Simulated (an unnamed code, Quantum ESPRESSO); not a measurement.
# LiBr (P6_3mc): modes at Γ and the response to a field, part 2 of 3

Aim: the zone-centre modes of LiBr (P6_3mc).

Quantum ESPRESSO 7.5; DFT LDA, scalar-relativistic, plane waves, JTH PAW pseudopotentials.

So far. Step 2 (A first look): A gap of 4.6 eV opens on this mesh, so the crystal is taken as an insulator; the start stands at -1.6 GPa. Step 4 (Self-consistent run for the response): The cell stands at -0.033 GPa, close enough for phonons. The relaxed cell has a = 4.047, c = 6.484 Å (conventional setting).

## (5) Linear response at Γ

At q = 0 one unit cell holds all displacements; symmetry groups them into irreducible representations that are solved one by one. The response to a field gives ε∞ and the Born charges, which polar modes need.

Contents of ph.in:

```
phonons
&inputph
   prefix = 'x'
   outdir = './tmp'
   fildyn = 'g.dyn'
   tr2_ph = 1.0d-18
   epsil = .true.
/
0.000000000 0.000000000 0.000000000
```

Launch:

```bash
$ OMP_NUM_THREADS=1 mpirun -n 4 ph.x -nk 4 -in ph.in > ph.out
```

Output:

```text
[banners, grids, parts of the stress and lines that vanish by symmetry left out]
[banner, memory and clock lines left out]
Program PHONON v.7.5

     ./tmp/x.save/

     file Li.upf: wavefunction(s)  1S 2S 0S 2P 0P renormalized
     file Br.upf: wavefunction(s)  4S 0S 4P 0P renormalized

     IMPORTANT: XC functional enforced from input :
     Exchange-correlation= PW
                           (   1   4   0   0   0   0   0)
     Any further DFT definition will be discarded
     Please, verify this is what you really want

     G-vector sticks info

     Check: negative core charge=   -0.000010

     negative rho (up, down):  3.186E-05 0.000E+00
     Reading collected, re-writing distributed wavefunctions in ./tmp/

     Number and degeneracy of irreps per q-point
       N         xq(1)         xq(2)         xq(3)   N irreps
       1   0.000000000   0.000000000   0.000000000       8
        1   1   1   1   2   2   2   2

     Calculation of q =    0.0000000   0.0000000   0.0000000

     phonons

     bravais-lattice index     =            4
     lattice parameter (alat)  =       7.6470  a.u.
     unit-cell volume          =     620.5496 (a.u.)^3
     number of atoms/cell      =            4
     number of atomic types    =            2
     kinetic-energy cut-off    =      50.0000  Ry
     charge density cut-off    =     250.0000  Ry
     convergence threshold     =      1.0E-18
     beta                      =       0.7000
     number of iterations used =            4
     Exchange-correlation= PW
                           (   1   4   0   0   0   0   0)

     celldm(1)=    7.64701  celldm(2)=    0.00000  celldm(3)=    1.60240
     celldm(4)=    0.00000  celldm(5)=    0.00000  celldm(6)=    0.00000

     crystal axes: (cart. coord. in units of alat)
               a(1) = (  1.0000  0.0000  0.0000 )
               a(2) = ( -0.5000  0.8660  0.0000 )
               a(3) = (  0.0000  0.0000  1.6024 )

     reciprocal axes: (cart. coord. in units 2 pi/alat)
               b(1) = (  1.0000  0.5774 -0.0000 )
               b(2) = (  0.0000  1.1547  0.0000 )
               b(3) = (  0.0000 -0.0000  0.6241 )

     Atoms inside the unit cell:

     Cartesian axes

     site n.  atom      mass           positions (alat units)
        1  Li      6.9400   tau(    1) = (    0.50000    0.28868    1.40656  )
        2  Li      6.9400   tau(    2) = (   -0.00000    0.57735    0.60536  )
        3  Br     79.9040   tau(    3) = (    0.50000    0.28868    0.79674  )
        4  Br     79.9040   tau(    4) = (   -0.00000    0.57735    1.59794  )

     Computing dynamical matrix for
                    q = (   0.0000000   0.0000000   0.0000000 )

     13 Sym.Ops. (with q -> -q+G )

     G cutoff =  370.3085  (  41563 G-vectors)     FFT grid: ( 40, 40, 64)
     G cutoff =  296.2468  (  29683 G-vectors)  smooth grid: ( 36, 36, 60)
     number of k points=    21
                       cart. coord. in units 2pi/alat
        k(    1) = (   0.0000000   0.0000000   0.0000000), wk =   0.0138889
        k(    2) = (   0.0000000   0.0000000   0.1560160), wk =   0.0277778
        k(    3) = (   0.0000000   0.0000000  -0.3120321), wk =   0.0138889
        [... further k-points left out ...]

     PseudoPot. # 1 for Li read from file:
     ./pseudo/Li.upf
     Pseudo is Projector augmented-wave + core cor, Zval =  3.0
     Shape of augmentation charge: BESSEL
     Using radial grid of  865 points,  5 beta functions with:
                l(1) =   0
                l(2) =   0
                l(3) =   0
                l(4) =   1
                l(5) =   1
     Q(r) pseudized with 0 coefficients

     PseudoPot. # 2 for Br read from file:
     ./pseudo/Br.upf
     Pseudo is Projector augmented-wave + core cor, Zval =  7.0
     Shape of augmentation charge: BESSEL
     Using radial grid of 1062 points,  4 beta functions with:
                l(1) =   0
                l(2) =   0
                l(3) =   1
                l(4) =   1
     Q(r) pseudized with 0 coefficients

     Mode symmetry, C_6v (6mm)  point group:

     Electric field:
     Dielectric constant
     Born effective charges as d Force / d E

     Atomic displacements:
     There are    8 irreducible representations

     Representation     1      1 modes -  To be done

     Representation     2      1 modes -  To be done

     Representation     3      1 modes -  To be done

     Representation     4      1 modes -  To be done

     Representation     5      2 modes -  To be done

     Representation     6      2 modes -  To be done

     Representation     7      2 modes -  To be done

     Representation     8      2 modes -  To be done

     Alpha used in Ewald sum =   2.4000

     negative rho (up, down):  3.186E-05 0.000E+00

     Electric Fields Calculation

      thresh= 1.000E-02 alpha_mix =  0.700 |ddv_scf|^2 =  1.664E-07

      thresh= 4.079E-05 alpha_mix =  0.700 |ddv_scf|^2 =  1.402E-08

      thresh= 1.184E-05 alpha_mix =  0.700 |ddv_scf|^2 =  8.354E-11

      thresh= 9.140E-07 alpha_mix =  0.700 |ddv_scf|^2 =  9.721E-13

      thresh= 9.860E-08 alpha_mix =  0.700 |ddv_scf|^2 =  3.577E-14

      thresh= 1.891E-08 alpha_mix =  0.700 |ddv_scf|^2 =  1.665E-16

      thresh= 1.290E-09 alpha_mix =  0.700 |ddv_scf|^2 =  9.701E-18

      thresh= 3.115E-10 alpha_mix =  0.700 |ddv_scf|^2 =  8.045E-19

     End of electric fields calculation

          Dielectric constant in cartesian axis

          (       2.947890550       0.000000000       0.000000000 )
          (      -0.000000000       2.947890550      -0.000000000 )
          (       0.000000000      -0.000000000       2.991854488 )

          Effective charges (d Force / dE) in cartesian axis without acoustic sum rule applied (asr)

           atom    1  Li    Mean Z*:        0.98395
      Ex  (        0.97512        0.00000       -0.00000 )
      Ey  (        0.00000        0.97512        0.00000 )
      Ez  (        0.00000       -0.00000        1.00160 )
           atom    2  Li    Mean Z*:        0.98395
      Ex  (        0.97512       -0.00000       -0.00000 )
      Ey  (       -0.00000        0.97512        0.00000 )
      Ez  (        0.00000       -0.00000        1.00160 )
           atom    3  Br    Mean Z*:       -0.99805
      Ex  (       -0.98961        0.00000        0.00000 )
      Ey  (        0.00000       -0.98961        0.00000 )
      Ez  (        0.00000       -0.00000       -1.01492 )
           atom    4  Br    Mean Z*:       -0.99805
      Ex  (       -0.98961       -0.00000        0.00000 )
      Ey  (        0.00000       -0.98961       -0.00000 )
      Ez  (        0.00000        0.00000       -1.01492 )

          Effective charges Sum: Mean:       -0.02819
             -0.02898       -0.00000        0.00000
             -0.00000       -0.02898       -0.00000
              0.00000        0.00000       -0.02663

          Effective charges (d Force / dE) in cartesian axis with asr applied:
           atom    1  Li    Mean Z*:        0.99100
      E*x (        0.98237        0.00000       -0.00000 )
      E*y (        0.00000        0.98237       -0.00000 )
      E*z (       -0.00000       -0.00000        1.00826 )
           atom    2  Li    Mean Z*:        0.99100
      E*x (        0.98237        0.00000       -0.00000 )
      E*y (       -0.00000        0.98237       -0.00000 )
      E*z (       -0.00000        0.00000        1.00826 )
           atom    3  Br    Mean Z*:       -0.99100
      E*x (       -0.98237        0.00000        0.00000 )
      E*y (        0.00000       -0.98237        0.00000 )
      E*z (       -0.00000       -0.00000       -1.00826 )
           atom    4  Br    Mean Z*:       -0.99100
      E*x (       -0.98237       -0.00000        0.00000 )
      E*y (        0.00000       -0.98237       -0.00000 )
      E*z (        0.00000        0.00000       -1.00826 )

     Representation #   1 mode #   1

     Self-consistent Calculation

      thresh= 1.000E-02 alpha_mix =  0.700 |ddv_scf|^2 =  4.102E-07

      thresh= 6.405E-05 alpha_mix =  0.700 |ddv_scf|^2 =  2.442E-08

      thresh= 1.563E-05 alpha_mix =  0.700 |ddv_scf|^2 =  4.467E-10

      thresh= 2.114E-06 alpha_mix =  0.700 |ddv_scf|^2 =  1.028E-12

      thresh= 1.014E-07 alpha_mix =  0.700 |ddv_scf|^2 =  1.860E-14

      thresh= 1.364E-08 alpha_mix =  0.700 |ddv_scf|^2 =  1.630E-15

[...]
End of self-consistent calculation

     Convergence has been achieved

     Representation #   2 mode #   2

     Self-consistent Calculation

[...]
End of self-consistent calculation

     Convergence has been achieved

     Representation #   3 mode #   3

     Self-consistent Calculation

[...]
End of self-consistent calculation

     Convergence has been achieved

     Representation #   4 mode #   4

     Self-consistent Calculation

[...]
End of self-consistent calculation

     Convergence has been achieved

     Representation #   5 modes #   5   6

     Self-consistent Calculation

[...]
End of self-consistent calculation

     Convergence has been achieved

     Representation #   6 modes #   7   8

     Self-consistent Calculation

[...]
End of self-consistent calculation

     Convergence has been achieved

     Representation #   7 modes #   9  10

     Self-consistent Calculation

[...]
End of self-consistent calculation

     Convergence has been achieved

     Representation #   8 modes #  11  12

     Self-consistent Calculation

      thresh= 1.000E-02 alpha_mix =  0.700 |ddv_scf|^2 =  1.445E-07

      thresh= 3.802E-05 alpha_mix =  0.700 |ddv_scf|^2 =  1.128E-08

      thresh= 1.062E-05 alpha_mix =  0.700 |ddv_scf|^2 =  1.249E-10

      thresh= 1.118E-06 alpha_mix =  0.700 |ddv_scf|^2 =  5.854E-13

      thresh= 7.651E-08 alpha_mix =  0.700 |ddv_scf|^2 =  5.515E-15

      thresh= 7.426E-09 alpha_mix =  0.700 |ddv_scf|^2 =  4.400E-17

      thresh= 6.633E-10 alpha_mix =  0.700 |ddv_scf|^2 =  5.994E-19

     End of self-consistent calculation

     Convergence has been achieved

     Number of q in the star =    1
     List of q in the star:
          1   0.000000000   0.000000000   0.000000000

          Dielectric constant in cartesian axis

          (       2.947890550       0.000000000       0.000000000 )
          (      -0.000000000       2.947890550      -0.000000000 )
          (       0.000000000      -0.000000000       2.991854488 )

          Effective charges (d Force / dE) in cartesian axis without acoustic sum rule applied (asr)

           atom    1  Li    Mean Z*:        0.98395
      Ex  (        0.97512        0.00000       -0.00000 )
      Ey  (        0.00000        0.97512        0.00000 )
      Ez  (        0.00000       -0.00000        1.00160 )
           atom    2  Li    Mean Z*:        0.98395
      Ex  (        0.97512       -0.00000       -0.00000 )
      Ey  (       -0.00000        0.97512        0.00000 )
      Ez  (        0.00000       -0.00000        1.00160 )
           atom    3  Br    Mean Z*:       -0.99805
      Ex  (       -0.98961        0.00000        0.00000 )
      Ey  (        0.00000       -0.98961        0.00000 )
      Ez  (        0.00000       -0.00000       -1.01492 )
           atom    4  Br    Mean Z*:       -0.99805
      Ex  (       -0.98961       -0.00000        0.00000 )
      Ey  (        0.00000       -0.98961       -0.00000 )
      Ez  (        0.00000        0.00000       -1.01492 )

          Effective charges Sum: Mean:       -0.02819
             -0.02898       -0.00000        0.00000
             -0.00000       -0.02898       -0.00000
              0.00000        0.00000       -0.02663

          Effective charges (d Force / dE) in cartesian axis with asr applied:
           atom    1  Li    Mean Z*:        0.99100
      E*x (        0.98237        0.00000       -0.00000 )
      E*y (        0.00000        0.98237       -0.00000 )
      E*z (       -0.00000       -0.00000        1.00826 )
           atom    2  Li    Mean Z*:        0.99100
      E*x (        0.98237        0.00000       -0.00000 )
      E*y (       -0.00000        0.98237       -0.00000 )
      E*z (       -0.00000        0.00000        1.00826 )
           atom    3  Br    Mean Z*:       -0.99100
      E*x (       -0.98237        0.00000        0.00000 )
      E*y (        0.00000       -0.98237        0.00000 )
      E*z (       -0.00000       -0.00000       -1.00826 )
           atom    4  Br    Mean Z*:       -0.99100
      E*x (       -0.98237       -0.00000        0.00000 )
      E*y (        0.00000       -0.98237       -0.00000 )
      E*z (        0.00000        0.00000       -1.00826 )

     Diagonalizing the dynamical matrix

     q = (    0.000000000   0.000000000   0.000000000 )

 **************************************************************************
     freq (    1) =      -0.017431 [THz] =      -0.581451 [cm-1]
     freq (    2) =      -0.017431 [THz] =      -0.581451 [cm-1]
     freq (    3) =       0.033058 [THz] =       1.102682 [cm-1]
     freq (    4) =       1.249504 [THz] =      41.678951 [cm-1]
     freq (    5) =       1.249504 [THz] =      41.678951 [cm-1]
     freq (    6) =       3.472790 [THz] =     115.839818 [cm-1]
     freq (    7) =       9.234515 [THz] =     308.030264 [cm-1]
     freq (    8) =       9.625106 [THz] =     321.058961 [cm-1]
     freq (    9) =       9.625106 [THz] =     321.058961 [cm-1]
     freq (   10) =       9.719980 [THz] =     324.223630 [cm-1]
     freq (   11) =       9.719980 [THz] =     324.223630 [cm-1]
     freq (   12) =      10.775416 [THz] =     359.429179 [cm-1]
 **************************************************************************

     Mode symmetry, C_6v (6mm)  point group:

     freq (   1-   2) =         -0.6  [cm-1]   --> E_1             I+R
     freq (   3-   3) =          1.1  [cm-1]   --> A_1             I+R
     freq (   4-   5) =         41.7  [cm-1]   --> E_2             R
     freq (   6-   6) =        115.8  [cm-1]   --> B_1
     freq (   7-   7) =        308.0  [cm-1]   --> A_1             I+R
     freq (   8-   9) =        321.1  [cm-1]   --> E_2             R
     freq (  10-  11) =        324.2  [cm-1]   --> E_1             I+R
     freq (  12-  12) =        359.4  [cm-1]   --> B_1
```

This step gave:

```
miss of the charge sum rule                                       : 0.02898 e
largest acoustic frequency at the zone centre before the sum rule : 1.1 cm⁻¹
highest optical zone-centre mode (no LO-TO term)                  : 359.4 cm⁻¹
lowest optical zone-centre mode                                   : 41.68 cm⁻¹
mean high-frequency dielectric constant                           : 2.963
largest Born charge in size (third of the trace)                  : 0.9980 e
```

Optical modes; normalised displacements of the dynamical-matrix file. Modes at Γ, with each element's share of the kinetic energy:

```
mode  frequency (cm⁻¹)  symmetry  Li %  Br %
   1              41.7        E2     8    92
   2              41.7        E2     8    92
   3             115.8        B1     1    99
   4             308.0        A1    92     8
   5             321.1        E2    92     8
   6             321.1        E2    92     8
   7             324.2        E1    92     8
   8             324.2        E1    92     8
   9             359.4        B1    99     1
```

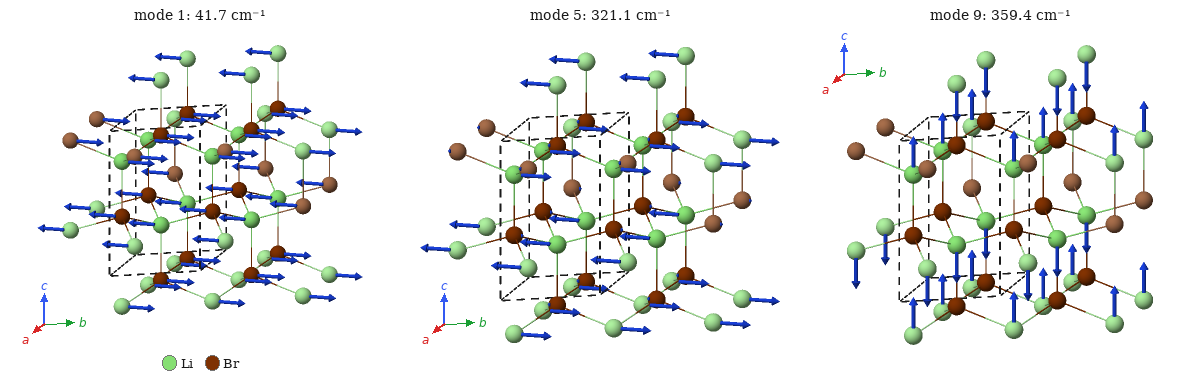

Displacement patterns of modes 1, 5 and 9 at Γ; arrows are exaggerated. 2×2×1 cells are drawn. Some periodic images of atoms are drawn too.

Born charge (rows field, columns displacement), before the sum rule (e), principal values of the symmetric part by kind of site:

| atom | atoms with these values | low | middle | high | mean |
| --- | --- | --- | --- | --- | --- |
| Li1 | 2 | 0.98 | 0.98 | 1.00 | 0.98 |
| Br3 | 2 | -1.01 | -0.99 | -0.99 | -1.00 |

In full for Li1:

```
0.98 0.00 0.00
0.00 0.98 0.00
0.00 0.00 1.00
```

High-frequency dielectric tensor:

```
2.95 0.00 0.00
0.00 2.95 0.00
0.00 0.00 2.99
```

The acoustic modes at Γ come out as far as 1.1 cm⁻¹ from zero, where they should vanish, a small numerical error; the Born charges miss their sum rule by 0.029 e, which is fair.

## (6) Zone-centre analysis

A rigid shift of the crystal must cost nothing, but grids and finite bases break this; the acoustic sum rule is imposed before the matrix is diagonalised again. With Born charges the intensities follow, and the static dielectric tensor.

Contents of dynmat.in:

```
&input
   fildyn = 'g.dyn'
   asr = 'simple'
   lperm = .true.
/
```

Launch:

```bash
$ dynmat.x -in dynmat.in > dynmat.out
```

Output:

```text
[banner, memory and clock lines left out]
Program DYNMAT v.7.5

     Reading Dynamical Matrix from file g.dyn
     ...Force constants read
     ...epsilon and Z* read
     A direction for q was not specified:TO-LO splitting will be absent

     Polarizability (A^3 units)
     multiply by 0.604528 for Clausius-Mossotti correction
        14.253928   -0.000000    0.000000
         0.000000   14.253928   -0.000000
         0.000000   -0.000000   14.575640

     IR activities are in (D/A)^2/amu units

# mode   [cm-1]    [THz]      IR
    1     -0.00   -0.0000    0.0000
    2     -0.00   -0.0000    0.0000
    3     -0.00   -0.0000    0.0000
    4     41.68    1.2496    0.0000
    5     41.68    1.2496    0.0000
    6    115.84    3.4728    0.0000
    7    308.01    9.2339    7.3461
    8    321.07    9.6254    0.0000
    9    321.07    9.6254    0.0000
   10    324.23    9.7203    6.9736
   11    324.23    9.7203    6.9736
   12    359.41   10.7749    0.0000

Electronic dielectric permittivity tensor (relative, adimensional)
         2.947891   -0.000000    0.000000
         0.000000    2.947891   -0.000000
         0.000000   -0.000000    2.991854

 ... with zone-center polar mode contributions
         4.486453   -0.000000   -0.000000
        -0.000000    4.486453   -0.000000
        -0.000000   -0.000000    4.787817

73 [cm-1]
[end of the log left out, with the tail of the file of modes that dynmat.x writes under the same name]
```

Numbers from this step:

| Item | Value |
| --- | --- |
| mean static dielectric constant | 4.587 |

Zone-centre frequencies as printed; negative means imaginary. Modes:

| mode | frequency (cm⁻¹) |
| --- | --- |
| 1 | 0 |
| 2 | 0 |
| 3 | 0 |
| 4 | 41.68 |
| 5 | 41.68 |
| 6 | 115.8 |
| 7 | 308 |
| 8 | 321.1 |
| 9 | 321.1 |
| 10 | 324.2 |
| 11 | 324.2 |
| 12 | 359.4 |

Degenerate modes summed, no LO-TO term. Lines of the infrared spectrum (strongest = 100):

| position (cm⁻¹) | lines merged | label | IR intensity, relative |
| --- | --- | --- | --- |
| 42 | 2 | E2 | 0.0 |
| 116 | 1 | B1 | 0.0 |
| 308 | 1 | A1 | 53 |
| 321 | 2 | E2 | 0.0 |
| 324 | 2 | E1 | 100 |
| 359 | 1 | B1 | 0.0 |

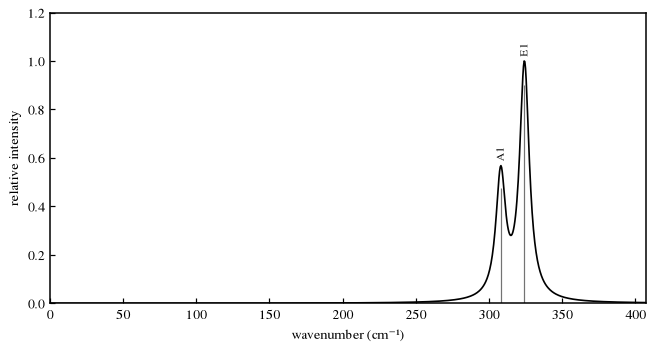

The infrared spectrum, broadened with Lorentzians of width 8 cm⁻¹; bars mark the lines.

Static dielectric tensor (ions relaxed, fixed cell):

```
4.49 0.00 0.00
0.00 4.49 0.00
0.00 0.00 4.79
```

The rule moves no optical mode by more than 0.1 cm⁻¹.

## (7) Sum rules set otherwise (asr crystal)

The rule can be imposed in more than one way; the choices should agree where the raw error is small.

Contents of dynmat.in:

```
&input
   fildyn = 'g.dyn'
   asr = 'crystal'
   lperm = .true.
/
```

Launch:

```bash
$ dynmat.x -in dynmat.in > dynmat.out
```

Output:

```text
[banner, memory and clock lines left out]
Program DYNMAT v.7.5

     Reading Dynamical Matrix from file g.dyn
     ...Force constants read
     ...epsilon and Z* read
     Acoustic Sum Rule: || Z*(ASR) - Z*(orig)|| =    2.443546E-02
     Acoustic Sum Rule: ||dyn(ASR) - dyn(orig)||=    7.934163E-06
     A direction for q was not specified:TO-LO splitting will be absent

     Polarizability (A^3 units)
     multiply by 0.604528 for Clausius-Mossotti correction
        14.253928   -0.000000    0.000000
         0.000000   14.253928   -0.000000
         0.000000   -0.000000   14.575640

     IR activities are in (D/A)^2/amu units

# mode   [cm-1]    [THz]      IR
    1     -0.00   -0.0000    0.0000
    2     -0.00   -0.0000    0.0000
    3      0.00    0.0000    0.0000
    4     41.68    1.2495    0.0000
    5     41.68    1.2495    0.0000
    6    115.84    3.4728    0.0000
    7    308.02    9.2341    7.3461
    8    321.06    9.6251    0.0000
    9    321.06    9.6251    0.0000
   10    324.23    9.7202    6.9736
   11    324.23    9.7202    6.9736
   12    359.43   10.7754    0.0000

Electronic dielectric permittivity tensor (relative, adimensional)
         2.947891   -0.000000    0.000000
         0.000000    2.947891   -0.000000
         0.000000   -0.000000    2.991854

 ... with zone-center polar mode contributions
         4.486470   -0.000000    0.000000
        -0.000000    4.486470    0.000000
         0.000000    0.000000    4.787738

[end of the log left out, with the tail of the file of modes that dynmat.x writes under the same name]
```

Zone-centre frequencies as printed; negative means imaginary. Modes:

```
mode  frequency (cm⁻¹)
   1                 0
   2                 0
   3                 0
   4             41.68
   5             41.68
   6             115.8
   7               308
   8             321.1
   9             321.1
  10             324.2
  11             324.2
  12             359.4
```

Against the first rule no mode moves by more than 0.1 cm⁻¹.

(Part 2 of 3 ends here.)

[Host names and launcher messages were left out of these logs when they were recorded.]

[Logs are printed without paths, hosts, clocks, repeated set-up lines and the standing remarks that a program may print on its own settings, such as how far it seeks lower states.]

[Hosts, paths, dates, database ids (printed as entryN), source tags and the programs' standing remarks are cut or masked in the printed files.]
